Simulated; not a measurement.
# TiMn2: a trial structure relaxed, part 2 of 3

Aim: relax TiMn2 from this start, structure reported for this formula (P6_3/mmc, No. 194), and see where it ends.

DFT PBE, scalar-relativistic, plane waves, PAW.

### 3 A loose first relaxation

input.yaml reads:

```yaml
crystal:
  lattice:
    - [4.8332997471, 0.0, 0.0]
    - [-2.4166498735, 4.1857603651, 0.0]
    - [0.0, 0.0, 7.9384]
  atoms:
    - { symbol: Ti, position: [0.3333333333, 0.6666666667, 0.06398], spin: -0.18 }
    - { symbol: Ti, position: [0.6666666667, 0.3333333333, 0.56398], spin: -0.18 }
    - { symbol: Ti, position: [0.3333333333, 0.6666666667, 0.43602], spin: -0.18 }
    - { symbol: Ti, position: [0.6666666667, 0.3333333333, 0.93602], spin: -0.18 }
    - { symbol: Mn, position: [0.0, 0.0, 0.0], spin: 0.92 }
    - { symbol: Mn, position: [0.0, 0.0, 0.5], spin: 0.92 }
    - { symbol: Mn, position: [0.82786, 0.65572, 0.25], spin: 0.51 }
    - { symbol: Mn, position: [0.17214, 0.82786, 0.75], spin: 0.51 }
    - { symbol: Mn, position: [0.34428, 0.17214, 0.25], spin: 0.51 }
    - { symbol: Mn, position: [0.17214, 0.34428, 0.75], spin: 0.51 }
    - { symbol: Mn, position: [0.82786, 0.17214, 0.25], spin: 0.51 }
    - { symbol: Mn, position: [0.65572, 0.82786, 0.75], spin: 0.51 }
basis:
  ecutwfc: 420
kpoints:
  mp_grid: { grid: [6, 6, 2] }
hamiltonian:
  xc: pbe
scf:
  occupations: { method: gaussian, width: 0.1 }
  lower_state_search: "off"
output:
  forces: true
  stress: true
  eigenvalues: true
  populations: true
magnetization:
  spin_polarized: true
relax:
  adjacent_minimum: "off"
  f_tol: 0.04
  max_steps: 70
  cell: { stress_tol: 0.4 }
```

The run is started by

```
dft run input.yaml --threads 1 --pin off --max-ram 2560MiB --backend cpu --events-out ev --progress --plain --runs-dir out
```

The program printed:

```text
Warning: RAYON_NUM_THREADS=1 ignored (pool sized by the plan → 1); use --threads N
Engine: dft, aarch64-unknown-linux-gnu
Pseudopotentials: kind: paw
Pseudopotential: Ti, paw, valence charge 12, recommended cutoff 420 eV (normal), Ti.paw
Pseudopotential: Mn, paw, valence charge 15, recommended cutoff 420 eV (normal), Mn.paw
Functional definition: PBE
  parameter kappa = 0.804
  parameter beta = 0.06672455060314922
  exchange = pbe_x(kappa = kappa, mu = beta*pi^2/3)
  correlation = pbe_c(beta = beta)
Crystal: 12 atoms, lattice volume = 160.602 Å³
Basis set: ecut = 420 eV, 3087 PW (Γ), exchange–correlation on 72×72×108 points (8 copies of the dense FFT grid, shifted against one another)
Bands: 105, of which v1, the nominal top of the filled ones, is band 84 counted from 1 (83 counted from 0)
Symmetry: 24 space group operations
Space group: P63/mmc (ITA 194), of the structure as read, at distance tolerance 5.4e-5 Å
Magnetic group: BNS 194.263 (UNI 1493), of the structure as read, at distance tolerance 5.4e-5 Å
k-points: 14 of 72
Non-local potential: Ti, projectors of the file, l = 0: 3, l = 1: 2, l = 2: 3, l = 3: 1
Non-local potential: Mn, projectors of the file, l = 0: 3, l = 1: 2, l = 2: 3, l = 3: 1
PAW form: soft (Blöchl's): semilocal exchange-correlation on the pseudo side does not see the compensation charge
PAW one-centre angular grid: Ti, 590 points (default); XC on 64 Gauss nodes
PAW one-centre angular grid: Mn, 590 points (default); XC on 64 Gauss nodes
Initial density: superposition of atomic densities (chi_scale 0.1, normalization cell)
Starting moments: Σ|m| = 5.62 μB on 12 of 12 sites
Initial wavefunctions: pseudopotential atomic-orbital guess
Functional: x = pbe(κ = 0.804, μ = 0.2195149727645171), c = pbe(β = 0.06672455060314922)
SCF iter   1: F=—  HF=-41198.789998 eV  |F-HF|=—  |Δ(HF+E_count)|=         —  Δρ=5.62e-2 (↑4.79e-2 ↓5.62e-2)  dr2=3.34e1  dr2_m=1.59e-1  M=3.429 μB ∫|m|=4.315 μB  β_m=0.30  ethr=3.10e-3  ⟨swp⟩=5.0  Hψ=9124  notcnv=0
preconditioner: auto → Kerker (q_TF=auto, 2.749 Å⁻¹)  [metal: Δε(μ)=0.004 eV  Ē_g=3.753 eV  σ=0.100 eV  W_gap=0.02  n_scr=54 (ndim 8)  ℏωp=24.9 eV  f_vac=0.000  D(μ)=15.68/eV (n_scr^D=196)]
spin=Collinear: Kerker preconditioning applied to the charge; magnetization (m = ρ↑ − ρ↓) channel mixes plain (no charge-response kernel on spin).
SCF iter   2: F=—  HF=-41194.498760 eV  |F-HF|=—  |Δ(HF+E_count)|=    4.29e0  Δρ=3.92e-2 (↑3.92e-2 ↓3.38e-2)  dr2=7.91e0  dr2_m=9.30e-2  M=3.251 μB ∫|m|=4.287 μB  β_m=0.30  ethr=3.10e-3  ⟨swp⟩=2.9  Hψ=5439  notcnv=0  defer=272
SCF iter   3: F=—  HF=-41193.168442 eV  |F-HF|=—  |Δ(HF+E_count)|=    1.33e0  Δρ=3.72e-2 (↑3.72e-2 ↓3.04e-2)  dr2=1.06e1  dr2_m=5.79e-2  M=3.362 μB ∫|m|=4.478 μB  β_m=0.30  ethr=3.10e-3  ⟨swp⟩=3.3  Hψ=4167  notcnv=0  defer=272
SCF iter   4: F=—  HF=-41192.825660 eV  |F-HF|=—  |Δ(HF+E_count)|=   3.43e-1  Δρ=3.60e-2 (↑3.60e-2 ↓3.29e-2)  dr2=8.83e0  dr2_m=1.70e-2  M=3.347 μB ∫|m|=4.517 μB  β_m=0.30  ethr=3.10e-3  ⟨swp⟩=2.5  Hψ=4359  notcnv=0  defer=265
SCF iter   5: F=—  HF=-41192.471590 eV  |F-HF|=—  |Δ(HF+E_count)|=   3.54e-1  Δρ=9.95e-3 (↑9.95e-3 ↓8.94e-3)  dr2=3.95e-1  dr2_m=5.24e-3  M=3.335 μB ∫|m|=4.558 μB  β_m=0.30  ethr=3.10e-3  ⟨swp⟩=3.0  Hψ=3665  notcnv=0  defer=266
SCF iter   6: F=—  HF=-41192.683502 eV  |F-HF|=—  |Δ(HF+E_count)|=   2.12e-1  Δρ=1.99e-2 (↑1.99e-2 ↓1.85e-2)  dr2=3.78e0  dr2_m=7.83e-3  M=3.400 μB ∫|m|=4.701 μB  β_m=1.00  ethr=2.35e-4  ⟨swp⟩=3.1  Hψ=5696  notcnv=0  defer=270
SCF iter   7: F=—  HF=-41192.460755 eV  |F-HF|=—  |Δ(HF+E_count)|=   2.23e-1  Δρ=5.28e-3 (↑4.40e-3 ↓5.28e-3)  dr2=2.54e-1  dr2_m=6.22e-4  M=3.361 μB ∫|m|=4.759 μB  β_m=1.00  ethr=2.35e-4  ⟨swp⟩=3.1  Hψ=5536  notcnv=0  defer=264
SCF iter   8: F=—  HF=-41192.442278 eV  |F-HF|=—  |Δ(HF+E_count)|=   1.85e-2  Δρ=1.15e-3 (↑1.15e-3 ↓6.78e-4)  dr2=1.60e-3  dr2_m=6.82e-4  M=3.384 μB ∫|m|=4.843 μB  β_m=1.00  ethr=1.51e-4  ⟨swp⟩=2.0  Hψ=3598  notcnv=0  defer=263
SCF iter   9: F=—  HF=-41192.441796 eV  |F-HF|=—  |Δ(HF+E_count)|=   4.82e-4  Δρ=1.37e-3 (↑7.11e-4 ↓1.37e-3)  dr2=9.82e-3  dr2_m=2.26e-4  M=3.397 μB ∫|m|=4.896 μB  β_m=1.00  ethr=9.52e-7  ⟨swp⟩=2.0  Hψ=4892  notcnv=0  defer=263
SCF iter  10: F=—  HF=-41192.441890 eV  |F-HF|=—  |Δ(HF+E_count)|=   9.48e-5  Δρ=5.31e-4 (↑3.36e-4 ↓5.31e-4)  dr2=7.62e-5  dr2_m=2.44e-4  M=3.415 μB ∫|m|=4.943 μB  β_m=0.30  ethr=9.52e-7  ⟨swp⟩=2.0  Hψ=3716  notcnv=0  defer=263
Mixer restart at iter 10: flushing history
spin-set hold released at iteration 10 (site moments contracting): the magnetisation degrees of freedom join the quasi-Newton model from the next iteration; the mixer history was flushed
SCF iter  11: F=—  HF=-41192.442657 eV  |F-HF|=—  |Δ(HF+E_count)|=   7.67e-4  Δρ=6.25e-4 (↑4.96e-4 ↓6.25e-4)  dr2=8.42e-5  dr2_m=4.31e-4  M=3.429 μB ∫|m|=4.970 μB  β_m=0.65  ethr=4.54e-8  ⟨swp⟩=2.1  Hψ=4750  notcnv=0  defer=263
SCF iter  12: F=—  HF=-41192.444001 eV  |F-HF|=—  |Δ(HF+E_count)|=   1.34e-3  Δρ=1.22e-3 (↑1.13e-3 ↓1.22e-3)  dr2=6.86e-3  dr2_m=7.35e-4  M=3.468 μB ∫|m|=5.051 μB  β_m=0.41  ethr=4.54e-8  ⟨swp⟩=2.9  Hψ=5353  notcnv=0  defer=263  recentre
SCF iter  13: F=—  HF=-41192.443615 eV  |F-HF|=—  |Δ(HF+E_count)|=   3.86e-4  Δρ=6.67e-4 (↑6.67e-4 ↓6.58e-4)  dr2=2.05e-4  dr2_m=5.99e-4  M=3.466 μB ∫|m|=5.047 μB  β_m=0.18  ethr=4.54e-8  ⟨swp⟩=2.8  Hψ=5111  notcnv=0  defer=263
SCF iter  14: F=—  HF=-41192.443919 eV  |F-HF|=—  |Δ(HF+E_count)|=   3.03e-4  Δρ=5.94e-4 (↑5.94e-4 ↓5.52e-4)  dr2=3.87e-5  dr2_m=4.77e-4  M=3.490 μB ∫|m|=5.101 μB  β_m=0.42  ethr=4.54e-8  ⟨swp⟩=2.1  Hψ=4029  notcnv=0  defer=263
SCF iter  15: F=—  HF=-41192.444811 eV  |F-HF|=—  |Δ(HF+E_count)|=   8.93e-4  Δρ=7.67e-4 (↑2.58e-4 ↓7.67e-4)  dr2=1.91e-3  dr2_m=1.09e-4  M=3.568 μB ∫|m|=5.279 μB  β_m=0.57  ethr=2.30e-8  ⟨swp⟩=3.0  Hψ=5817  notcnv=0  defer=257
SCF iter  16: F=—  HF=-41192.445164 eV  |F-HF|=—  |Δ(HF+E_count)|=   3.52e-4  Δρ=2.22e-4 (↑1.67e-4 ↓2.22e-4)  dr2=1.92e-4  dr2_m=2.23e-5  M=3.689 μB ∫|m|=5.554 μB  β_m=0.73  ethr=2.30e-8  ⟨swp⟩=3.2  Hψ=6232  notcnv=0  defer=257
SCF iter  17: F=—  HF=-41192.445178 eV  |F-HF|=—  |Δ(HF+E_count)|=   1.46e-5  Δρ=9.75e-5 (↑6.58e-5 ↓9.75e-5)  dr2=6.70e-6  dr2_m=9.00e-6  M=3.681 μB ∫|m|=5.542 μB  β_m=0.87  ethr=2.30e-8  ⟨swp⟩=2.0  Hψ=4259  notcnv=0  defer=257
SCF iter  18: F=—  HF=-41192.445190 eV  |F-HF|=—  |Δ(HF+E_count)|=   1.17e-5  Δρ=1.01e-4 (↑1.01e-4 ↓5.14e-5)  dr2=3.51e-5  dr2_m=2.96e-6  M=3.683 μB ∫|m|=5.553 μB  β_m=0.87  ethr=3.99e-9  ⟨swp⟩=2.2  Hψ=5073  notcnv=0  defer=257
SCF iter  19: F=—  HF=-41192.445190 eV  |F-HF|=—  |Δ(HF+E_count)|=   2.07e-7  Δρ=5.33e-5 (↑5.33e-5 ↓2.99e-5)  dr2=5.36e-6  dr2_m=1.61e-6  M=3.682 μB ∫|m|=5.554 μB  β_m=0.93  ethr=3.99e-9  ⟨swp⟩=2.0  Hψ=3728  notcnv=0  defer=257
SCF iter  20: F=—  HF=-41192.445191 eV  |F-HF|=—  |Δ(HF+E_count)|=   1.40e-6  Δρ=3.78e-5 (↑3.71e-5 ↓3.78e-5)  dr2=7.14e-6  dr2_m=8.41e-7  M=3.684 μB ∫|m|=5.556 μB  β_m=0.97  ethr=3.19e-9  ⟨swp⟩=2.0  Hψ=3883  notcnv=0  defer=257
SCF iter  21: F=—  HF=-41192.445193 eV  |F-HF|=—  |Δ(HF+E_count)|=   1.69e-6  Δρ=5.83e-5 (↑5.83e-5 ↓3.40e-5)  dr2=1.57e-5  dr2_m=3.37e-7  M=3.683 μB ∫|m|=5.554 μB  β_m=0.98  ethr=3.19e-9  ⟨swp⟩=2.2  Hψ=4125  notcnv=0  defer=257
SCF iter  22: F=—  HF=-41192.445193 eV  |F-HF|=—  |Δ(HF+E_count)|=   1.16e-7  Δρ=3.18e-5 (↑3.17e-5 ↓3.18e-5)  dr2=8.19e-6  dr2_m=3.16e-8  M=3.682 μB ∫|m|=5.551 μB  β_m=0.86  ethr=3.19e-9  ⟨swp⟩=1.5  Hψ=3195  notcnv=0  defer=257
SCF iter  23: F=—  HF=-41192.445192 eV  |F-HF|=—  |Δ(HF+E_count)|=   1.83e-7  Δρ=3.07e-5 (↑3.07e-5 ↓1.93e-5)  dr2=4.70e-6  dr2_m=6.48e-8  M=3.682 μB ∫|m|=5.551 μB  β_m=0.68  ethr=3.19e-9  ⟨swp⟩=2.0  Hψ=3500  notcnv=0  defer=257
SCF iter  24: F=—  HF=-41192.445192 eV  |F-HF|=—  |Δ(HF+E_count)|=   9.48e-8  Δρ=1.34e-5 (↑1.34e-5 ↓8.54e-6)  dr2=8.70e-7  dr2_m=1.37e-8  M=3.682 μB ∫|m|=5.551 μB  β_m=0.73  ethr=2.80e-9  ⟨swp⟩=1.5  Hψ=2955  notcnv=0  defer=257
SCF iter  25: F=-41192.445192 eV  HF=-41192.445192 eV  |F-HF|=4.14e-8  |Δ(HF+E_count)|=   1.96e-8  Δρ=3.09e-6 (↑3.09e-6 ↓1.98e-6)  dr2=4.42e-8  dr2_m=1.16e-9  M=3.682 μB ∫|m|=5.551 μB  ethr=5.95e-11  ⟨swp⟩=9.7  Hψ=12203  notcnv=0
SCF 1 converged in 25 iterations: F = -41192.445192 eV  dr2 = 4.42e-8
relax step   1: F+E_penalty+E_count = -41192.44519229 eV  Δ(F+E_penalty+E_count) = +0.000e0 eV  max|allowed force component| = 6.929e-2 eV/Å  Δτ_max = 0.0000 Å  P = -10.352 GPa  Ω = 160.602 Å³  (25 SCF iters, dr2 threshold 1.00e-7 eV, accepted)
[... 28 lines left out ...]
relax step   2: F+E_penalty+E_count = -41192.75270313 eV  Δ(F+E_penalty+E_count) = -3.075e-1 eV  max|allowed force component| = 2.121e-2 eV/Å  Δτ_max = 0.0103 Å  P = -0.057 GPa  Ω = 151.734 Å³  energy of the carried Pulay correction = +1.885e-3 eV  (16 SCF iters, dr2 threshold 1.20e-6 eV, accepted)
[... 20 lines left out ...]
relax step   3: F+E_penalty+E_count = -41192.75463412 eV  Δ(F+E_penalty+E_count) = -1.931e-3 eV  max|allowed force component| = 1.966e-2 eV/Å  Δτ_max = 0.0002 Å  P = -0.008 GPa  Ω = 151.677 Å³  energy of the carried Pulay correction = +1.898e-3 eV  (15 SCF iters, dr2 threshold 1.19e-6 eV, accepted)
[... 16 lines left out ...]
relax step   4: F+E_penalty+E_count = -41192.75260877 eV  Δ(F+E_penalty+E_count) = +2.025e-3 eV  max|allowed force component| = 1.959e-2 eV/Å  Δτ_max = 0.0000 Å  P = +0.001 GPa  Ω = 151.677 Å³  stress off target by 3.02e-1 GPa  SCF on the basis re-selected at this cell (its energy is not comparable with the rows above)  (10 SCF iters)
basis re-selected at this cell: Δ(F+E_penalty+E_count) = +2.025e-3 eV, ΔP = +0.009 GPa vs the last step (what re-selecting the basis moved, of the pressure what is left beyond the Pulay correction that the steps carried, after the strain that the cell walked since its last selection, with what the two solves' SCF thresholds leave and, on support functions, any second-order correction that the steps lacked; it is no measure of the basis error at this ecutwfc). The dense FFT grid was sized anew with the basis: this SCF ran on 32×32×54 points, the steps before it on 36×36×54, so part of this shift can come from that change (see relax.cell in the input reference). This SCF's stress stands 3.02e-1 GPa from its target on what of the cell is left free (relax.cell.stress_tol is 4.00e-1 GPa) and its largest allowed force component is 1.96e-2 eV/Å (relax.f_tol is 4.00e-2 eV/Å): within both
SCF converged after 10 iterations
Magnetization: 2.2906 μB (85.1453 up, 82.8547 down)
Absolute magnetization: 3.0766 μB (∫|ρ↑−ρ↓|, with the PAW one-centre terms)
Spin contamination: 0.0913 ħ² per cell (⟨S²⟩ above its minimum at these occupations)
Per-site moments (μB) at R_I (Å): [(-0.06595809923137783, 1.1450290400079308), (-0.0659580992313781, 1.145029040007931), (-0.06595809923137788, 1.1450290400079308), (-0.06595809923137837, 1.145029040007931), (0.46338104259360974, 0.994491007792092), (0.46338104259360935, 0.9944910077920921), (0.27569915919188137, 0.944297696385273), (0.2756991591918816, 0.9442976963852733), (0.2756991591918816, 0.9442976963852733), (0.2756991591918815, 0.9442976963852733), (0.27569915919188165, 0.944297696385273), (0.27569915919188154, 0.9442976963852734)]
Free energy (F): -41192.752609 eV
Harris-Foulkes:  -41192.752609 eV  (|F-HF|=3.64e-11)
Internal energy: -41192.671008 eV  (E = F + TS)
E sigma→0 (E₀):  -41192.711808 eV
Entropy (-TS):   -0.081601 eV (-6.800 meV/atom)
Fermi energy:    17.633623 eV
--- Per-component energies (eV) ---
  E_band       = -2013.397716
  E_kinetic    = 3555.204167
  E_local      = -17357.311950  (includes V_loc(G=0)·N_el)
  E_nonlocal   = 1915.464000
  E_hartree    = 7284.737854
  E_xc         = -1319.005143
  E_vxc        = -1678.648695  (∫ρ·V_xc dr)
  E_paw        = -14555.465986  (= ΣΔE_a)
  E_vpaw       = -3017.582356  (= ΣTr[D̂ρ^β])
  E_aug_tail   = 0.000347  (compensation charges beyond the density's cutoff)
  E_ewald      = -20716.294298
  E_smearing   = -0.081601  (= −TS)
  E_closure    = -0.000000  (closes the sum)
  Σ components = -41192.752609   (vs F -41192.752609, Δ=0.00e0)
--- Forces (eV/Å), atoms counted from 1 ---
  atom   1  Ti     0.00000000     0.00000000     0.01794736
  atom   2  Ti    -0.00000000    -0.00000000     0.01794736
  atom   3  Ti     0.00000000     0.00000000    -0.01794736
  atom   4  Ti    -0.00000000    -0.00000000    -0.01794736
  atom   5  Mn    -0.00000000     0.00000000     0.00000000
  atom   6  Mn     0.00000000     0.00000000    -0.00000000
  atom   7  Mn    -0.00000000    -0.01959007     0.00000000
  atom   8  Mn     0.01696550    -0.00979504     0.00000000
  atom   9  Mn     0.01696550     0.00979504    -0.00000000
  atom  10  Mn     0.00000000     0.01959007    -0.00000000
  atom  11  Mn    -0.01696550     0.00979504    -0.00000000
  atom  12  Mn    -0.01696550    -0.00979504     0.00000000
  max |Σ_I F_I| component: 2.78e-17 eV/Å
--- Stress (GPa, compression-positive) ---
       -0.149962      -0.000000      -0.000000
        0.000000      -0.149962       0.000000
       -0.000000       0.000000       0.301544
  P = ⅓ Tr σ = 0.0005 GPa (0.005 kbar)
--- Band table (eV; the first three rows and the last of 28) ---
  k-point 0 ↑: bands = ["-61.8326", "-61.8027", "-61.7103", "-61.6800", "-61.6627", "-61.6627", "-61.6627", "-61.6627", "-39.1309", "-39.1133", "-39.0692", "-39.0504", "-31.1321", "-31.0485", "-30.7656", "-30.6858", "-30.6858", "-30.6633", "-30.6633", "-30.5812", "-30.5812", "-30.4888", "-30.4373", "-30.4373", "-30.4103", "-30.3803", "-30.3803", "-30.2465", "-30.2465", "-30.2234", "-30.2233", "-30.2175", "-30.1832", "-30.1832", "-30.1716", "-30.1716", "-15.4518", "-15.4518", "-15.4515", "-15.4477", "-15.4370", "-15.4370", "-15.2873", "-15.2767", "-15.2476", "-15.2476", "-15.2314", "-15.2314", "10.1015", "12.1209", "12.9160", "13.0330", "13.6270", "13.6469", "14.0390", "14.0390", "14.3229", "14.3229", "14.3588", "14.5498", "14.6633", "14.6633", "15.1902", "15.1902", "15.2945", "15.2945", "15.4776", "15.7266", "15.7266", "15.7987", "15.7987", "16.3103", "16.3103", "16.5570", "16.9074", "16.9074", "17.1706", "17.1706", "17.4550", "17.5155", "17.5155", "17.5357", "17.6369", "17.6369", "17.8444", "17.8444", "17.9160", "17.9228", "17.9469", "17.9469", "17.9873", "18.2218", "18.2218", "18.3500", "18.3500", "18.6847", "18.9318", "18.9318", "19.2191", "19.2191", "19.4864", "19.4864", "19.7979", "19.7979", "19.8008"]
[... 3 lines left out ...]
--- Relaxed structure (3 steps of the walk, 3 accepted, 1 SCFs on fresh bases) ---
  F+E_penalty+E_count = -41192.75260877 eV   max|allowed force component| = 1.959e-2 eV/Å   (the final SCF, on the basis selected at the relaxed cell)
  cell:  # Å, volume = 151.6774 Å³
    - [4.73223816237348, -2.8263849006933234e-11, -4.566701142570069e-34]
    - [-2.3661190811622625, 4.098238465387754, 1.6125427774321907e-33]
    - [5.62539604094653e-34, 2.6251848191083803e-33, 7.8209050028964]
  atoms:
    - { symbol: Ti, position: [0.33333333333333326, 0.6666666666666666, 0.062708448881652] }
    - { symbol: Ti, position: [0.6666666666666666, 0.3333333333333333, 0.5627084488816522] }
    - { symbol: Ti, position: [0.33333333333333326, 0.6666666666666666, 0.43729155111834805] }
    - { symbol: Ti, position: [0.6666666666666666, 0.3333333333333333, 0.9372915511183479] }
    - { symbol: Mn, position: [-3.541136513621967e-21, -5.396282465047531e-22, 1.4226761853847145e-21] }
    - { symbol: Mn, position: [-3.541136513621286e-21, -5.396282465046994e-22, 0.5] }
    - { symbol: Mn, position: [0.8279157034609466, 0.6558314069218931, 0.25] }
    - { symbol: Mn, position: [0.17208429653905324, 0.8279157034609466, 0.75] }
    - { symbol: Mn, position: [0.34416859307810665, 0.17208429653905327, 0.25] }
    - { symbol: Mn, position: [0.17208429653905333, 0.34416859307810665, 0.75] }
    - { symbol: Mn, position: [0.8279157034609466, 0.1720842965390533, 0.25] }
    - { symbol: Mn, position: [0.6558314069218933, 0.8279157034609467, 0.75] }
--- Löwdin populations: 12 sites ---
  site symbol       q [e]    m [muB]
     0     Ti     11.7193    -0.0968
     1     Ti     11.7193    -0.0968
     2     Ti     11.7193    -0.0968
     3     Ti     11.7193    -0.0968
     4     Mn     14.8795     0.4961
     5     Mn     14.8795     0.4961
     6     Mn     14.9097     0.2958
     7     Mn     14.9097     0.2958
     8     Mn     14.9097     0.2958
     9     Mn     14.9097     0.2958
    10     Mn     14.9097     0.2958
    11     Mn     14.9097     0.2958
  spilling = 0.011344 (of n_electrons = 168.000000)
```

It took 3.3 min on 1 thread of Arm Neoverse V2, shared host; peak memory 0.75 GiB.

Relaxation path:

```
step  E - E(step 1) (eV/cell)  largest force component (eV/Å)  pressure (GPa)  volume (Å³)
   1                   0.0000                          0.0693          -10.35       160.60
   2                  -0.3075                          0.0212           -0.06       151.73
   3                  -0.3094                          0.0197           -0.01       151.68
   4                  -0.3074                          0.0196            0.00       151.68
```

Step 1 is the start. Step 4 repeats the geometry before it on a plane-wave basis chosen anew for that cell, so its energy need not be comparable with the rows above.

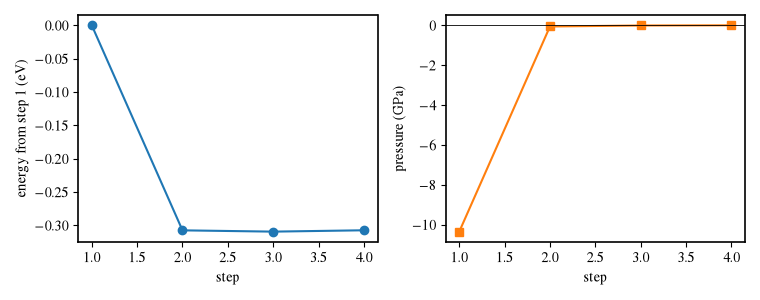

Energy and pressure along the relaxation.

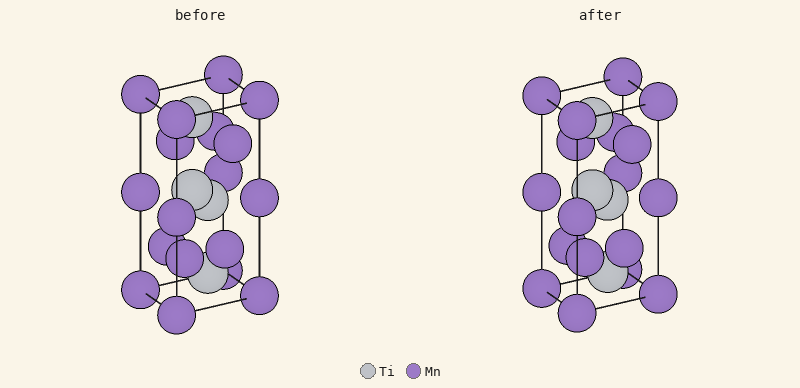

The structure before (left) and after (right) the relaxation, drawn at the same scale.

|  | before | after | change |
| --- | --- | --- | --- |
| a (Å) | 4.833 | 4.732 | -2.1 % |
| b (Å) | 4.833 | 4.732 | -2.1 % |
| c (Å) | 7.938 | 7.821 | -1.5 % |
| volume (Å³/atom) | 13.38 | 12.64 | -5.6 % |
| shortest distance (Å) | 2.337 | 2.289 | -2.1 % |
| space group (0.01 Å) | P6_3/mmc | P6_3/mmc | same |

The run keeps the 24 symmetry operations of the start, so it could not have lowered the symmetry.

Per atom:

```
atom  moment in the atom's sphere (μB)  Löwdin electrons
 Ti1                             -0.07             11.72
 Ti2                             -0.07             11.72
 Ti3                             -0.07             11.72
 Ti4                             -0.07             11.72
 Mn5                              0.46             14.88
 Mn6                              0.46             14.88
 Mn7                              0.28             14.91
 Mn8                              0.28             14.91
 Mn9                              0.28             14.91
Mn10                              0.28             14.91
Mn11                              0.28             14.91
Mn12                              0.28             14.91
```

The Löwdin counts miss 1.91 of the 168 electrons, which the atomic orbitals do not span, so they are no charges.

(Continued in part 3 of 3.)
